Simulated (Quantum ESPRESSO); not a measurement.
## NaCrO2 with spin–orbit coupling along several axes

Aim: the energy of NaCrO2 with its moments along several crystal axes.

Program: Quantum ESPRESSO 7.5. Level of theory: PBE; plane waves with PseudoDojo 0.4.1 SR PBE standard potentials, then spin–orbit coupling on the fully relativistic files of the same set. Results are calculated unless marked as measured.

### Step 1. Set-up

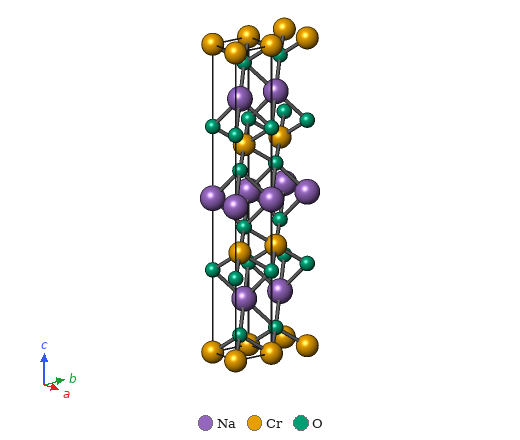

The starting structure, seen slightly off an axis (sodium purple, chromium orange, oxygen teal). 1×2×1 cells are drawn. This picture shows the conventional cell, with its axes. Bonds to atoms that aren't drawn are left out. Some periodic images of atoms are drawn too.

The cell comes from Materials Project 2023-11-01, a database of computed structures, and need not be the stable phase.

The settings of this session are cheaper than careful work needs (see the inputs), so it shows what such settings give, not the properties of the crystal.

### Step 2. Collinear run on scalar-relativistic files

File pw.in:

```
&CONTROL
  calculation = 'scf'
  prefix = 'pwscf'
  outdir = './tmp'
  pseudo_dir = './pseudo'
  disk_io = 'low'
/
&SYSTEM
  ibrav = 0
  celldm(1) = 8
  nat = 4
  ntyp = 3
  ecutwfc = 70
  nbnd = 27
  occupations = 'smearing'
  smearing = 'fd'
  degauss = 0.00734986
  nspin = 2
  starting_magnetization(1) = 0
  starting_magnetization(2) = 0.2143
  starting_magnetization(3) = 0
/
&ELECTRONS
  conv_thr = 8d-11
  electron_maxstep = 150
  mixing_beta = 0.3
  startingwfc = 'atomic'
/
ATOMIC_SPECIES
Na     22.9898 Na.upf
Cr     51.9961 Cr.upf
O      15.9990 O.upf
CELL_PARAMETERS alat
   0.3532375735361    0.2039418081532    1.2411037096000
  -0.3532375735361    0.2039418081532    1.2411037096000
   0.0000000000000   -0.4078836163299    1.2411037096000
ATOMIC_POSITIONS crystal
Na      0.5000000000    0.5000000000    0.5000000000
Cr      0.0000000000    0.0000000000    0.0000000000
O       0.2671962800    0.2671962800    0.2671962800
O       0.7328037200    0.7328037200    0.7328037200
K_POINTS automatic
6 6 6 0 0 0
```

Command:

```
$ OMP_NUM_THREADS=1 mpirun -n 4 pw.x -nk 4 -in pw.in > pw.out
```

Numbers of over 12 decimals in the logs are rounded to 6 here.

What it wrote:

```text
Program PWSCF v.7.5 starts

     Message from routine setup:
     using ibrav=0 with symmetry is DISCOURAGED, use correct ibrav instead

     K-points division:     npool     =       4
     Subspace diagonalization in iterative solution of the eigenvalue problem:

     G-vector sticks info
     --------------------
     sticks:   dense  smooth     PW     G-vecs:    dense   smooth      PW
     Sum        1259    1259    407                21587    21587    3947

     Using Slab Decomposition

     bravais-lattice index     =            0
     lattice parameter (alat)  =       8.0000  a.u.
     unit-cell volume          =     274.6644 (a.u.)^3
     number of atoms/cell      =            4
     number of atomic types    =            3
     number of electrons       =        35.00
     number of Kohn-Sham states=           27
     kinetic-energy cutoff     =      70.0000  Ry
     charge density cutoff     =     280.0000  Ry
     scf convergence threshold =      8.0E-11
     mixing beta               =       0.3000
     number of iterations used =            8  plain     mixing
     Exchange-correlation= PBE
                           (   1   4   3   4   0   0   0)

     celldm(1)=   8.000000  celldm(2)=   0.000000  celldm(3)=   0.000000
     celldm(4)=   0.000000  celldm(5)=   0.000000  celldm(6)=   0.000000

     crystal axes: (cart. coord. in units of alat)
               a(1) = (   0.353238   0.203942   1.241104 )
               a(2) = (  -0.353238   0.203942   1.241104 )
               a(3) = (   0.000000  -0.407884   1.241104 )

     reciprocal axes: (cart. coord. in units 2 pi/alat)
               b(1) = (  1.415478  0.817227  0.268578 )
               b(2) = ( -1.415478  0.817227  0.268578 )
               b(3) = (  0.000000 -1.634453  0.268578 )

     PseudoPot. # 1 for Na read from file:
     Na.upf
     Pseudo is Norm-conserving, Zval =  9.0
     Generated using ONCVPSP code by D. R. Hamann
     Using radial grid of 1992 points,  4 beta functions with:
                l(1) =   0
                l(2) =   0
                l(3) =   1
                l(4) =   1

     PseudoPot. # 2 for Cr read from file:
     Cr.upf
     Pseudo is Norm-conserving + core correction, Zval = 14.0
     Generated using ONCVPSP code by D. R. Hamann
     Using radial grid of 1638 points,  6 beta functions with:
                l(1) =   0
                l(2) =   0
                l(3) =   1
                l(4) =   1
                l(5) =   2
                l(6) =   2

     PseudoPot. # 3 for O  read from file:
     O.upf
     Pseudo is Norm-conserving + core correction, Zval =  6.0
     Generated using ONCVPSP code by D. R. Hamann
     Using radial grid of  936 points,  5 beta functions with:
                l(1) =   0
                l(2) =   0
                l(3) =   1
                l(4) =   1
                l(5) =   2

     atomic species   valence    mass     pseudopotential
     Na                9.00    22.98980     Na( 1.00)
     Cr               14.00    51.99610     Cr( 1.00)
     O                 6.00    15.99900     O ( 1.00)

     Starting magnetic structure
     atomic species   magnetization
     Na              0.000
     Cr              0.214
     O               0.000

     12 Sym. Ops., with inversion, found

   Cartesian axes

     site n.     atom                  positions (alat units)
         1        Na     tau(   1) = (   0.0000000  -0.0000000   1.8616556  )
         2        Cr     tau(   2) = (   0.0000000   0.0000000   0.0000000  )
         3        O      tau(   3) = (  -0.0000000  -0.0000000   0.9948549  )
         4        O      tau(   4) = (  -0.0000000  -0.0000000   2.7284562  )

     number of k points=    32  Fermi-Dirac smearing, width (Ry)=  0.0073
                       cart. coord. in units 2pi/alat
        k(    1) = (   0.0000000   0.0000000   0.0000000), wk =   0.0046296
        k(    2) = (   0.0000000  -0.2724089   0.0447630), wk =   0.0277778
        k(    3) = (   0.0000000  -0.5448177   0.0895260), wk =   0.0277778
        k(    4) = (   0.0000000   0.8172266  -0.1342891), wk =   0.0138889
        k(    5) = (  -0.2359130  -0.1362044   0.0895260), wk =   0.0277778
        [... 27 further k-points ...]

     Dense  grid:    21587 G-vectors     FFT dimensions: (  60,  60,  60)

     Check: negative core charge=   -0.000007
     Generating pointlists ...
     new r_m :   0.2284 (alat units)  1.8269 (a.u.) for type    1
     new r_m :   0.1965 (alat units)  1.5723 (a.u.) for type    2
     new r_m :   0.1965 (alat units)  1.5723 (a.u.) for type    3

     Initial potential from superposition of free atoms

     starting charge      34.9923, renormalised to      35.0000
     Starting wfcs are   23 atomic +    4 random wfcs

     Self-consistent Calculation

     iteration #  1     ecut=    70.00 Ry     beta= 0.30
     Davidson diagonalization with overlap
     ethr =  1.00E-02,  avg # of iterations =  5.1

     total energy              =    -335.40168606 Ry
     estimated scf accuracy    <       1.87919111 Ry

     total magnetization       =     2.81 Bohr mag/cell
     absolute magnetization    =     2.81 Bohr mag/cell

     iteration #  2     ecut=    70.00 Ry     beta= 0.30
     Davidson diagonalization with overlap
     ethr =  5.37E-03,  avg # of iterations =  2.1

     total energy              =    -335.77545868 Ry
     estimated scf accuracy    <       0.18634953 Ry

     total magnetization       =     3.00 Bohr mag/cell
     absolute magnetization    =     3.09 Bohr mag/cell

     iteration #  3     ecut=    70.00 Ry     beta= 0.30
     Davidson diagonalization with overlap
     ethr =  5.32E-04,  avg # of iterations =  1.7

     total energy              =    -335.81059653 Ry
     estimated scf accuracy    <       0.04024981 Ry

     total magnetization       =     3.00 Bohr mag/cell
     absolute magnetization    =     3.07 Bohr mag/cell

     [... further iterations left out ...]

     iteration # 11     ecut=    70.00 Ry     beta= 0.30
     Davidson diagonalization with overlap
     ethr =  3.14E-10,  avg # of iterations =  2.0

     total energy              =    -335.81878558 Ry
     estimated scf accuracy    <       0.00000002 Ry

     total magnetization       =     3.00 Bohr mag/cell
     absolute magnetization    =     3.06 Bohr mag/cell

     iteration # 12     ecut=    70.00 Ry     beta= 0.30
     Davidson diagonalization with overlap
     ethr =  6.07E-11,  avg # of iterations =  1.6

     total energy              =    -335.81878559 Ry
     estimated scf accuracy    <          2.8E-09 Ry

     total magnetization       =     3.00 Bohr mag/cell
     absolute magnetization    =     3.06 Bohr mag/cell

     iteration # 13     ecut=    70.00 Ry     beta= 0.30
     Davidson diagonalization with overlap
     ethr =  8.01E-12,  avg # of iterations =  1.8

     total energy              =    -335.81878559 Ry
     estimated scf accuracy    <          1.3E-10 Ry

     total magnetization       =     3.00 Bohr mag/cell
     absolute magnetization    =     3.06 Bohr mag/cell

     iteration # 14     ecut=    70.00 Ry     beta= 0.30
     Davidson diagonalization with overlap
     ethr =  3.80E-13,  avg # of iterations =  2.0

     Magnetic moment per site  (integrated on atomic sphere of radius R)
     atom   1 (R=0.228)  charge=  8.0010  magn= -0.0000
     atom   2 (R=0.197)  charge= 11.0048  magn=  2.4437
     atom   3 (R=0.197)  charge=  5.5745  magn=  0.0164
     atom   4 (R=0.197)  charge=  5.5745  magn=  0.0164

     End of self-consistent calculation

     [... lines left out ...]
     the Fermi energy is    11.4811 ev

!    total energy              =    -335.81878559 Ry
     estimated scf accuracy    <          4.2E-11 Ry
     smearing contrib. (-TS)   =      -0.00000726 Ry
     internal energy E=F+TS    =    -335.81877833 Ry

     The total energy is F=E-TS. E is the sum of the following terms:
     one-electron contribution =    -153.52926520 Ry
     hartree contribution      =      94.01003077 Ry
     xc contribution           =     -57.20091570 Ry
     ewald contribution        =    -219.09862820 Ry

     total magnetization       =     3.00 Bohr mag/cell
     absolute magnetization    =     3.06 Bohr mag/cell

     convergence has been achieved in  14 iterations

=------------------------------------------------------------------------------=
   JOB DONE.
=------------------------------------------------------------------------------=
```

Elapsed: 51 s, on 4 MPI ranks of Arm Neoverse V2, shared host; peak memory 0.54 GiB.

Spin moment in the atom's sphere by atom:

```csv
atom,spin moment in the atom's sphere (μB)
Na1,0.00
Cr2,2.44
O3,0.02
O4,0.02
```

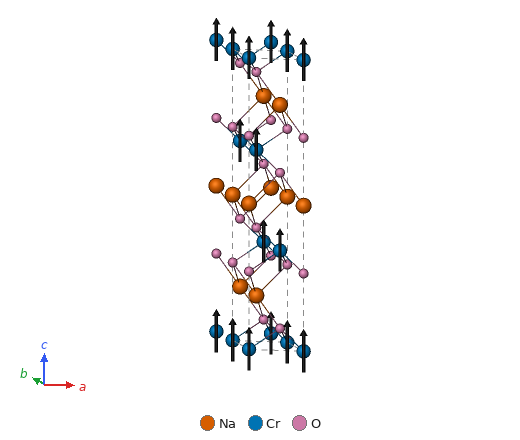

Spin moment in the atom's sphere as arrows, the longest 2.44 μB. Up and down stand for the sign. Arrows give size and sign along the axis of quantisation, drawn up and down the page. Bonds to atoms that aren't drawn are left out. 1×2×1 conventional cells are drawn. Some periodic images of atoms are drawn too.

Read from the output:

| Item | Value |
| --- | --- |
| smearing term TS | 9.88e-5 eV |
| magnetization | 3 μB |
| absolute magnetization | 3.061 μB |
| final state | ferromagnetic |

### Step 3. One pass along [001] on 4×4×4

Each pass runs in a folder of its own that holds a copy of a collinear save from that input. The collinear spin density is turned to the axis, and its potential is diagonalised once with spin–orbit coupling on fully relativistic PseudoDojo files; the sums over occupied states, with the smearing term, are then compared.

File pass.in:

```
&CONTROL
  calculation = 'nscf'
  prefix = 'pwscf'
  outdir = './tmp'
  pseudo_dir = './pseudo_fr'
  disk_io = 'nowf'
/
&SYSTEM
  ibrav = 0
  celldm(1) = 8
  nat = 4
  ntyp = 3
  ecutwfc = 70
  nbnd = 52
  occupations = 'smearing'
  smearing = 'fd'
  degauss = 0.00734986
  noncolin = .true.
  lspinorb = .true.
  lforcet = .true.
  starting_magnetization(1) = 0
  angle1(1) = 0
  angle2(1) = -0
  starting_magnetization(2) = 0.2143
  angle1(2) = 0
  angle2(2) = -0
  starting_magnetization(3) = 0
  angle1(3) = 0
  angle2(3) = -0
/
&ELECTRONS
  conv_thr = 8d-11
  electron_maxstep = 150
  mixing_beta = 0.3
  startingwfc = 'random'
  startingpot = 'file'
  diago_thr_init = 1d-09
  diago_full_acc = .true.
/
ATOMIC_SPECIES
Na     22.9898 Na.upf
Cr     51.9961 Cr.upf
O      15.9990 O.upf
CELL_PARAMETERS alat
   0.3532375735361    0.2039418081532    1.2411037096000
  -0.3532375735361    0.2039418081532    1.2411037096000
   0.0000000000000   -0.4078836163299    1.2411037096000
ATOMIC_POSITIONS crystal
Na      0.5000000000    0.5000000000    0.5000000000
Cr      0.0000000000    0.0000000000    0.0000000000
O       0.2671962800    0.2671962800    0.2671962800
O       0.7328037200    0.7328037200    0.7328037200
K_POINTS automatic
4 4 4 0 0 0
```

Command:

```
$ OMP_NUM_THREADS=1 mpirun -n 4 pw.x -nk 4 -in pass.in > pass.out
```

What it wrote:

```text
[banner, memory and clock lines left out]
Program PWSCF v.7.5 starts

     Fixed quantization axis for GGA:     0.000000   -0.000000    1.000000
     Message from routine setup:
     using ibrav=0 with symmetry is DISCOURAGED, use correct ibrav instead

     bravais-lattice index     =            0
     lattice parameter (alat)  =       8.0000  a.u.
     unit-cell volume          =     274.6644 (a.u.)^3
     number of atoms/cell      =            4
     number of atomic types    =            3
     number of electrons       =        35.00
     number of Kohn-Sham states=           52
     kinetic-energy cutoff     =      70.0000  Ry
     charge density cutoff     =     280.0000  Ry
     Exchange-correlation= PBE
                           (   1   4   3   4   0   0   0)
     Noncollinear calculation with spin-orbit

     [... lines left out ...]
     PseudoPot. # 1 for Na read from file:
     Na.upf
     Pseudo is Norm-conserving, Zval =  9.0

     PseudoPot. # 2 for Cr read from file:
     Cr.upf
     Pseudo is Norm-conserving + core correction, Zval = 14.0

     PseudoPot. # 3 for O  read from file:
     O.upf
     Pseudo is Norm-conserving + core correction, Zval =  6.0

     atomic species   valence    mass     pseudopotential
     Na                9.00    22.98980     Na( 1.00)
     Cr               14.00    51.99610     Cr( 1.00)
     O                 6.00    15.99900     O ( 1.00)

     12 Sym. Ops., with inversion, found

   Cartesian axes

     site n.     atom                  positions (alat units)
         1        Na     tau(   1) = (   0.0000000  -0.0000000   1.8616556  )
         2        Cr     tau(   2) = (   0.0000000   0.0000000   0.0000000  )
         3        O      tau(   3) = (  -0.0000000  -0.0000000   0.9948549  )
         4        O      tau(   4) = (  -0.0000000  -0.0000000   2.7284562  )

     number of k points=    13  Fermi-Dirac smearing, width (Ry)=  0.0073

     Dense  grid:    21587 G-vectors     FFT dimensions: (  60,  60,  60)

     Check: negative core charge=   -0.000007
     Generating pointlists ...
     new r_m :   0.2284 (alat units)  1.8269 (a.u.) for type    1
     new r_m :   0.1965 (alat units)  1.5723 (a.u.) for type    2
     new r_m :   0.1965 (alat units)  1.5723 (a.u.) for type    3
     Message from routine read_rhog:
     some spin components not found

 -----------
Spin angles Theta, Phi (degree) =   0.0000 -0.0000
 -----------

     The potential is recalculated from file :
     [... lines left out ...]
     Starting wfcs are random

     Band Structure Calculation
     Davidson diagonalization with overlap

     ethr =  1.00E-09,  avg # of iterations = 31.7

     End of band structure calculation

------
 eband, Ef (eV) =   -398.897628        11.457448
------
     [... lines left out ...]
     the Fermi energy is    11.4574 ev
     (compare with:    11.4811 eV, computed in scf)
```

The job ended after 31 s (4 MPI ranks; peak memory 0.42 GiB).

### Step 4. One pass along [100] on 4×4×4

pass.in: that of step 3 with these lines changed.

```diff
@@ -21,9 +21,9 @@
   starting_magnetization(1) = 0
-  angle1(1) = 0
+  angle1(1) = 90
   angle2(1) = -0
   starting_magnetization(2) = 0.2143
-  angle1(2) = 0
+  angle1(2) = 90
   angle2(2) = -0
   starting_magnetization(3) = 0
-  angle1(3) = 0
+  angle1(3) = 90
   angle2(3) = -0
```

What it wrote:

```text
     [... lines left out ...]
Program PWSCF v.7.5 starts
     [... lines left out ...]
     number of atoms/cell      =            4
     [... lines left out ...]
     number of electrons       =        35.00
     number of Kohn-Sham states=           52
     kinetic-energy cutoff     =      70.0000  Ry
     charge density cutoff     =     280.0000  Ry
     [... lines left out ...]
     Noncollinear calculation with spin-orbit
     [... lines left out ...]
      4 Sym. Ops., with inversion, found
     [... lines left out ...]
     number of k points=    24  Fermi-Dirac smearing, width (Ry)=  0.0073
     [... lines left out ...]
Spin angles Theta, Phi (degree) =  90.0000 -0.0000
     [... lines left out ...]
 eband, Ef (eV) =   -398.897528        11.457352
     [... lines left out ...]
     the Fermi energy is    11.4574 ev
     (compare with:    11.4811 eV, computed in scf)
```

Run time: 46 s. Hardware: 4 MPI ranks; peak memory 0.42 GiB; 3.1 min of CPU time.

### Step 5. One pass along (0.87 0.50 0.00) on 4×4×4

pass.in: that of step 4 with these lines changed.

```diff
@@ -22,9 +22,9 @@
   angle1(1) = 90
-  angle2(1) = -0
+  angle2(1) = 30
   starting_magnetization(2) = 0.2143
   angle1(2) = 90
-  angle2(2) = -0
+  angle2(2) = 30
   starting_magnetization(3) = 0
   angle1(3) = 90
-  angle2(3) = -0
+  angle2(3) = 30
 /
```

What it wrote:

```text
     [... lines left out ...]
Program PWSCF v.7.5 starts
     [... lines left out ...]
     number of atoms/cell      =            4
     [... lines left out ...]
     number of electrons       =        35.00
     number of Kohn-Sham states=           52
     kinetic-energy cutoff     =      70.0000  Ry
     charge density cutoff     =     280.0000  Ry
     [... lines left out ...]
     Noncollinear calculation with spin-orbit
     [... lines left out ...]
      4 Sym. Ops., with inversion, found
     [... lines left out ...]
     number of k points=    24  Fermi-Dirac smearing, width (Ry)=  0.0073
     [... lines left out ...]
Spin angles Theta, Phi (degree) =  90.0000 30.0000
     [... lines left out ...]
 eband, Ef (eV) =   -398.897528        11.457352
     [... lines left out ...]
     the Fermi energy is    11.4574 ev
     (compare with:    11.4811 eV, computed in scf)
```

Wall time 46 s (4 MPI ranks); peak memory 0.42 GiB; 3.1 min of CPU time.

### Step 6. One pass along [001] on 6×6×6

pass.in: that of step 5 with these lines changed.

```diff
@@ -21,10 +21,10 @@
   starting_magnetization(1) = 0
-  angle1(1) = 90
-  angle2(1) = 30
+  angle1(1) = 0
+  angle2(1) = -0
   starting_magnetization(2) = 0.2143
-  angle1(2) = 90
-  angle2(2) = 30
+  angle1(2) = 0
+  angle2(2) = -0
   starting_magnetization(3) = 0
-  angle1(3) = 90
-  angle2(3) = 30
+  angle1(3) = 0
+  angle2(3) = -0
 /
@@ -53,2 +53,2 @@
 K_POINTS automatic
-4 4 4 0 0 0
+6 6 6 0 0 0
```

What it wrote:

```text
     [... lines left out ...]
Program PWSCF v.7.5 starts
     [... lines left out ...]
     number of atoms/cell      =            4
     [... lines left out ...]
     number of electrons       =        35.00
     number of Kohn-Sham states=           52
     kinetic-energy cutoff     =      70.0000  Ry
     charge density cutoff     =     280.0000  Ry
     [... lines left out ...]
     Noncollinear calculation with spin-orbit
     [... lines left out ...]
     12 Sym. Ops., with inversion, found
     [... lines left out ...]
     number of k points=    32  Fermi-Dirac smearing, width (Ry)=  0.0073
     [... lines left out ...]
Spin angles Theta, Phi (degree) =   0.0000 -0.0000
     [... lines left out ...]
 eband, Ef (eV) =   -398.909694        11.491262
     [... lines left out ...]
     the Fermi energy is    11.4913 ev
     (compare with:    11.4811 eV, computed in scf)
```

The job ended after 61 s (4 MPI ranks; peak memory 0.42 GiB).

### Step 7. One pass along [100] on 6×6×6

pass.in: that of step 6 with these lines changed.

```diff
@@ -21,9 +21,9 @@
   starting_magnetization(1) = 0
-  angle1(1) = 0
+  angle1(1) = 90
   angle2(1) = -0
   starting_magnetization(2) = 0.2143
-  angle1(2) = 0
+  angle1(2) = 90
   angle2(2) = -0
   starting_magnetization(3) = 0
-  angle1(3) = 0
+  angle1(3) = 90
   angle2(3) = -0
```

What it wrote:

```text
     [... lines left out ...]
Program PWSCF v.7.5 starts
     [... lines left out ...]
     number of atoms/cell      =            4
     [... lines left out ...]
     number of electrons       =        35.00
     number of Kohn-Sham states=           52
     kinetic-energy cutoff     =      70.0000  Ry
     charge density cutoff     =     280.0000  Ry
     [... lines left out ...]
     Noncollinear calculation with spin-orbit
     [... lines left out ...]
      4 Sym. Ops., with inversion, found
     [... lines left out ...]
     number of k points=    68  Fermi-Dirac smearing, width (Ry)=  0.0073
     [... lines left out ...]
Spin angles Theta, Phi (degree) =  90.0000 -0.0000
     [... lines left out ...]
 eband, Ef (eV) =   -398.909597        11.491135
     [... lines left out ...]
     the Fermi energy is    11.4911 ev
     (compare with:    11.4811 eV, computed in scf)
```

It took 2.1 min on 4 MPI ranks; peak memory 0.42 GiB; 8.6 min of CPU time.

[end of part 1 of 2]

[Logs and program files are shortened in this print: banners, set-up blocks, solver, clock and traceback lines can be left out without a mark of their own.]

[Logs are printed without paths, hosts, clocks, repeated set-up lines and the standing remarks that a program may print on its own settings, such as how far it seeks lower states.]

[Hosts, paths, dates, database ids (printed as entryN), source tags and the programs' standing remarks are cut or masked in the printed files.]

[Where a cell is said to come from a database of computed structures, the database is the Materials Project.]
